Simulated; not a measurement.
# Mg2+ (doublet): PBE, r2SCAN, PBE0, B3LYP, wB97M-V, B2PLYP, RPA-PBE over vertical gaps between states, cc-pVQZ, part 2 of 2

Gaussian basis; cc-pVQZ, all electrons in the functionals, frozen cores in the correlation of double hybrids and RPA. Earlier steps stand in the parts before.

**9. B3LYP, charge 1, quartet**

Contents of in.yaml:

```yaml
crystal:
  periodic: [false, false, false]
  atoms:
    - {symbol: Mg, position_ang: [0.000000, 0.000000, 0.000000]}
    - {symbol: Mg, position_ang: [0.000000, 0.000000, 3.042000]}
basis:
  gaussian: {orbitals: cc-pVQZ}
total_charge: 1
magnetization: {spin_polarized: true, initial_magnetization: 3}
hamiltonian: {xc: {name: B3LYP}}
```

Command:

```console
> dft run in.yaml --threads 1 --pin off --events-out ev --progress --plain --max-ram 2393MiB
```

The log of the run (excerpt; [...] marks lines left out):

```text
Functional definition: B3LYP
  name "B3LYP"
  cite "Stephens, Devlin, Chabalowski & Frisch, J. Phys. Chem. 98, 11623 (1994) doi:10.1021/j100096a001"
  cite "Becke, Phys. Rev. A 38, 3098 (1988) doi:10.1103/PhysRevA.38.3098"
  cite "Lee, Yang & Parr, Phys. Rev. B 37, 785 (1988) doi:10.1103/PhysRevB.37.785"
  cite "Vosko, Wilk & Nusair, Can. J. Phys. 58, 1200 (1980) doi:10.1139/p80-159"
[...]
616 factors; their error is unknown
[...]
mean field -10880.02620432 eV, -399.8335882622 hartree, gradient 5.0e-6 eV, S^2 3.750016; 9 other end points of the search recorded, 0 dependent functions left out
reference -10880.02645144 eV, -399.8335973436 hartree; 13, 10 occupied and 105, 108 virtual orbitals, 616 factors
Total energy: -10880.02645144 eV, -399.8335973436 hartree
```

Run time: 22 s. Hardware: 1 thread of Intel Xeon at 2.60GHz, shared host; peak memory 0.29 GiB.

From the report: ⟨S²⟩ of the determinant 3.750 (pure quartet: 3.75).

From charge 1, doublet: +3.587 eV.

**10. wB97M-V, charge 1, doublet**

in.yaml: that of step 9 with these lines changed.

```diff
@@ -8,3 +8,4 @@
 total_charge: 1
-magnetization: {spin_polarized: true, initial_magnetization: 3}
-hamiltonian: {xc: {name: B3LYP}}
+magnetization: {spin_polarized: true, initial_magnetization: 1}
+hamiltonian: {xc: {name: wB97M-V}}
+output: {forces: true, orbitals: {seedname: orbitals}}
```

Same command.

The log of the run (excerpt; [...] marks lines left out):

```text
Functional definition: wB97M-V
  name "wB97M-V"
  cite "Mardirossian & Head-Gordon, J. Chem. Phys. 144, 214110 (2016) doi:10.1063/1.4952647"
  cite "Becke, J. Chem. Phys. 107, 8554 (1997) doi:10.1063/1.475007"
  cite "Vydrov & Van Voorhis, J. Chem. Phys. 133, 244103 (2010) doi:10.1063/1.3521275"
  # Of w^i u^j: cxij and so on, Table III.
[...]
  gx(w, u) = 1 - cx + cx01*u + cx10*w
  gss(w, u) = css00 + css04*u^4 + css10*w + css20*w^2 + css43*w^4*u^3
  gos(w, u) = cos00 + cos10*w + (cos20 + cos21*u)*w^2 + (cos60 + cos61*u)*w^6
[...]
      + integral(e_c_pw_mod_opposite_spin*gos(b97_w_opposite, b97_u_opposite)) + vv10(b, c)
616 factors; their error is unknown
168 factors; integrals over basis functions are off by at most 2.9e-4 eV
[...]
mean field -10881.78542966 eV, -399.8982386008 hartree, gradient 6.1e-5 eV, S^2 0.764448; 0 other end points of the search recorded, 0 dependent functions left out
[...]
reference -10881.78547712 eV, -399.8982403450 hartree; 12, 11 occupied and 106, 107 virtual orbitals, 616 factors
Total energy: -10881.78547712 eV, -399.8982403450 hartree
Atom 0 at     0.000000     0.000000     0.000000 Å, force    -0.000000     0.000000    -0.001566 eV/Å
Atom 1 at     0.000000     0.000000     3.042000 Å, force    -0.000000     0.000000     0.001566 eV/Å
Dipole moment:    -0.000000     0.000000    -0.000000 e Å
```

It took 12 s on 1 thread of Intel Xeon at 2.60GHz, shared host; peak memory 0.36 GiB.

From the report: ⟨S²⟩ of the determinant 0.764 (pure doublet: 0.75).

**11. wB97M-V, charge 1, quartet**

in.yaml: that of step 10 with these lines changed.

```diff
@@ -8,4 +8,4 @@
 total_charge: 1
-magnetization: {spin_polarized: true, initial_magnetization: 1}
+magnetization: {spin_polarized: true, initial_magnetization: 3}
 hamiltonian: {xc: {name: wB97M-V}}
-output: {forces: true, orbitals: {seedname: orbitals}}
+output: {orbitals: {seedname: orbitals}}
```

Launched as before.

The log of the run (excerpt; [...] marks lines left out):

```text
Functional definition: wB97M-V
  name "wB97M-V"
  cite "Mardirossian & Head-Gordon, J. Chem. Phys. 144, 214110 (2016) doi:10.1063/1.4952647"
  cite "Becke, J. Chem. Phys. 107, 8554 (1997) doi:10.1063/1.475007"
  cite "Vydrov & Van Voorhis, J. Chem. Phys. 133, 244103 (2010) doi:10.1063/1.3521275"
  # Of w^i u^j: cxij and so on, Table III.
[...]
  gx(w, u) = 1 - cx + cx01*u + cx10*w
  gss(w, u) = css00 + css04*u^4 + css10*w + css20*w^2 + css43*w^4*u^3
  gos(w, u) = cos00 + cos10*w + (cos20 + cos21*u)*w^2 + (cos60 + cos61*u)*w^6
[...]
      + integral(e_c_pw_mod_opposite_spin*gos(b97_w_opposite, b97_u_opposite)) + vv10(b, c)
616 factors; their error is unknown
168 factors; integrals over basis functions are off by at most 2.9e-4 eV
[...]
mean field -10877.99250693 eV, -399.7588512616 hartree, gradient 4.0e-6 eV, S^2 3.750041; 2 other end points of the search recorded, 0 dependent functions left out
reference -10877.99255273 eV, -399.7588529447 hartree; 13, 10 occupied and 105, 108 virtual orbitals, 616 factors
Total energy: -10877.99255273 eV, -399.7588529447 hartree
```

Run time: 23 s. Hardware: 1 thread of Intel Xeon at 2.60GHz, shared host; peak memory 0.42 GiB.

From the report: ⟨S²⟩ of the determinant 3.750 (pure quartet: 3.75).

From charge 1, doublet: +3.793 eV.

**12. B2PLYP, charge 1, doublet**

Contents of in.yaml:

```yaml
crystal:
  periodic: [false, false, false]
  atoms:
    - {symbol: Mg, position_ang: [0.000000, 0.000000, 0.000000]}
    - {symbol: Mg, position_ang: [0.000000, 0.000000, 3.042000]}
basis:
  gaussian: {orbitals: cc-pVQZ}
total_charge: 1
magnetization: {spin_polarized: true, initial_magnetization: 1}
hamiltonian: {xc: {name: B2PLYP}}
correlation: {electrons: outside_noble_gas}
```

The command is unchanged.

The log of the run (excerpt; [...] marks lines left out):

```text
Functional definition: B2PLYP
  name "B2PLYP"
  cite "Grimme, J. Chem. Phys. 124, 034108 (2006) doi:10.1063/1.2148954"
  cite "Becke, Phys. Rev. A 38, 3098 (1988) doi:10.1103/PhysRevA.38.3098"
  cite "Lee, Yang & Parr, Phys. Rev. B 37, 785 (1988) doi:10.1103/PhysRevB.37.785"
[...]
675 factors; integrals over basis functions are off by at most 1.2e-3 eV
[...]
mean field -10876.03156488 eV, -399.6867879704 hartree, gradient 6.9e-6 eV, S^2 0.803839; 0 other end points of the search recorded, 0 dependent functions left out
10 core orbitals not correlated: weight in the atoms' cores, before any rotation towards them, 1.000 or more for the frozen orbitals, at most 0.000 for the correlated occupied ones
reference -10876.03169142 eV, -399.6867926208 hartree; 2, 1 occupied and 106, 107 virtual orbitals, 675 factors
second order -1.03354832 eV of doubles, -0.00000000 eV of singles
Total energy: -10876.31074947 eV, -399.6970478149 hartree
```

Run time: 4.9 s. Hardware: 1 thread of Intel Xeon at 2.60GHz, shared host.

From the report: ⟨S²⟩ of the determinant 0.804 (pure doublet: 0.75).

**13. B2PLYP, charge 1, quartet**

in.yaml: that of step 12 with these lines changed.

```diff
@@ -8,3 +8,3 @@
 total_charge: 1
-magnetization: {spin_polarized: true, initial_magnetization: 1}
+magnetization: {spin_polarized: true, initial_magnetization: 3}
 hamiltonian: {xc: {name: B2PLYP}}
```

The command is unchanged.

The log of the run (excerpt; [...] marks lines left out):

```text
Functional definition: B2PLYP
  name "B2PLYP"
  cite "Grimme, J. Chem. Phys. 124, 034108 (2006) doi:10.1063/1.2148954"
  cite "Becke, Phys. Rev. A 38, 3098 (1988) doi:10.1103/PhysRevA.38.3098"
  cite "Lee, Yang & Parr, Phys. Rev. B 37, 785 (1988) doi:10.1103/PhysRevB.37.785"
[...]
675 factors; integrals over basis functions are off by at most 1.2e-3 eV
[...]
mean field -10872.78139370 eV, -399.5673463824 hartree, gradient 4.9e-7 eV, S^2 3.750030; 4 other end points of the search recorded, 0 dependent functions left out
10 core orbitals not correlated: weight in the atoms' cores, before any rotation towards them, 1.000 or more for the frozen orbitals, at most 0.000 for the correlated occupied ones
reference -10872.78155323 eV, -399.5673522451 hartree; 3, 0 occupied and 105, 108 virtual orbitals, 675 factors
second order -0.15940921 eV of doubles, -0.00000000 eV of singles
Total energy: -10872.82459371 eV, -399.5689339538 hartree
```

It took 23 s on 1 thread of Intel Xeon at 2.60GHz, shared host; peak memory 0.26 GiB.

From the report: ⟨S²⟩ of the determinant 3.750 (pure quartet: 3.75).

From charge 1, doublet: +3.486 eV.

**14. RPA-PBE, charge 1, doublet**

Contents of in.yaml:

```yaml
crystal:
  periodic: [false, false, false]
  atoms:
    - {symbol: Mg, position_ang: [0.000000, 0.000000, 0.000000]}
    - {symbol: Mg, position_ang: [0.000000, 0.000000, 3.042000]}
basis:
  gaussian: {orbitals: cc-pVQZ}
total_charge: 1
magnetization: {spin_polarized: true, initial_magnetization: 1}
hamiltonian: {xc: {name: PBE}}
correlation: {method: rpa, electrons: outside_noble_gas}
```

The command is unchanged.

The log of the run (excerpt; [...] marks lines left out):

```text
Functional definition: PBE
  name "PBE"
  cite "Perdew, Burke & Ernzerhof, Phys. Rev. Lett. 77, 3865 (1996) doi:10.1103/PhysRevLett.77.3865"
  parent pbe
[...]
675 factors; integrals over basis functions are off by at most 1.2e-3 eV
[...]
mean field -10875.76367612 eV, -399.6769432401 hartree, gradient 7.4e-7 eV, S^2 0.764223; 0 other end points of the search recorded, 0 dependent functions left out
10 core orbitals not correlated: weight in the atoms' cores, before any rotation towards them, 1.000 or more for the frozen orbitals, at most 0.000 for the correlated occupied ones
reference -10857.70280036 eV, -399.0132182979 hartree; 2, 1 occupied and 106, 107 virtual orbitals, 675 factors
Total energy: -10860.42285307 eV, -399.1131783912 hartree
```

It took 3.7 s on 1 thread of Intel Xeon at 2.60GHz, shared host.

From the report: ⟨S²⟩ of the determinant 0.764 (pure doublet: 0.75).

**15. RPA-PBE, charge 1, quartet**

in.yaml: that of step 14 with these lines changed.

```diff
@@ -8,3 +8,3 @@
 total_charge: 1
-magnetization: {spin_polarized: true, initial_magnetization: 1}
+magnetization: {spin_polarized: true, initial_magnetization: 3}
 hamiltonian: {xc: {name: PBE}}
```

The command is unchanged.

The log of the run (excerpt; [...] marks lines left out):

```text
Functional definition: PBE
  name "PBE"
  cite "Perdew, Burke & Ernzerhof, Phys. Rev. Lett. 77, 3865 (1996) doi:10.1103/PhysRevLett.77.3865"
  parent pbe
[...]
675 factors; integrals over basis functions are off by at most 1.2e-3 eV
[...]
mean field -10872.35793867 eV, -399.5517846972 hartree, gradient 1.1e-6 eV, S^2 3.750049; 11 other end points of the search recorded, 0 dependent functions left out
10 core orbitals not correlated: weight in the atoms' cores, before any rotation towards them, 1.000 or more for the frozen orbitals, at most 0.000 for the correlated occupied ones
reference -10855.16651421 eV, -398.9200115010 hartree; 3, 0 occupied and 105, 108 virtual orbitals, 675 factors
Total energy: -10857.32618090 eV, -398.9993777881 hartree
```

Wall time 18 s (1 thread of Intel Xeon at 2.60GHz, shared host); peak memory 0.26 GiB.

From the report: ⟨S²⟩ of the determinant 3.750 (pure quartet: 3.75).

From charge 1, doublet: +3.097 eV.

**16. Against the wave-function levels**

No level is safe as a reference over these points; UCCSD(T) serves as a yardstick only. It and the other wave-function rows come from earlier runs at the same points. Energies in eV, counted from charge 1, doublet; blanks weren't run or aren't comparable.

| level | doublet to quartet |
| --- | --- |
| UCCSD(T) | 3.294 |
| PBE | 3.406 |
| r2SCAN | 3.046 |
| PBE0 | 3.326 |
| B3LYP | 3.587 |
| wB97M-V | 3.793 |
| B2PLYP | 3.486 |
| RPA-PBE | 3.097 |
| RMP2 | 3.140 |
| UMP2 | 3.071 |
| RCCSD | 3.271 |
| RCCSD(T) | 3.297 |

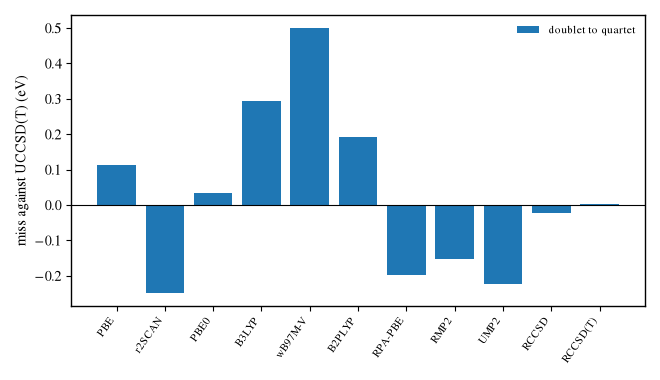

Misses of the gaps against UCCSD(T).

Largest miss and mean time a point (UCCSD(T) took 25 s a point; shared hosts):

| level | largest miss (eV) | where | time a point |
| --- | --- | --- | --- |
| PBE | +0.112 | doublet to quartet | 6.5 s |
| r2SCAN | -0.248 | doublet to quartet | 12 s |
| PBE0 | +0.033 | doublet to quartet | 9.2 s |
| B3LYP | +0.293 | doublet to quartet | 13 s |
| wB97M-V | +0.499 | doublet to quartet | 18 s |
| B2PLYP | +0.193 | doublet to quartet | 14 s |
| RPA-PBE | -0.197 | doublet to quartet | 11 s |
| RMP2 | -0.153 | doublet to quartet |  |
| UMP2 | -0.223 | doublet to quartet |  |
| RCCSD | -0.023 | doublet to quartet |  |
| RCCSD(T) | +0.003 | doublet to quartet | 36 s |

**17. What came out**

The summary covers parts 1 to 2.

```
                    quantity                           value
doublet to quartet, UCCSD(T)                        3.294 eV
           largest miss, PBE  +0.112 eV (doublet to quartet)
        largest miss, r2SCAN  -0.248 eV (doublet to quartet)
          largest miss, PBE0  +0.033 eV (doublet to quartet)
         largest miss, B3LYP  +0.293 eV (doublet to quartet)
       largest miss, wB97M-V  +0.499 eV (doublet to quartet)
        largest miss, B2PLYP  +0.193 eV (doublet to quartet)
       largest miss, RPA-PBE  -0.197 eV (doublet to quartet)
      largest miss, RCCSD(T)  +0.003 eV (doublet to quartet)
```

What this shows: Of the functionals, PBE0 keep the smallest largest miss at the points compared (at most 0.033 eV) and wB97M-V strays most (0.499 eV, at doublet to quartet). Functionals and the yardstick converge differently with the basis, so part of each miss in cc-pVQZ is the basis. The yardstick itself may be off where one determinant is a poor start.
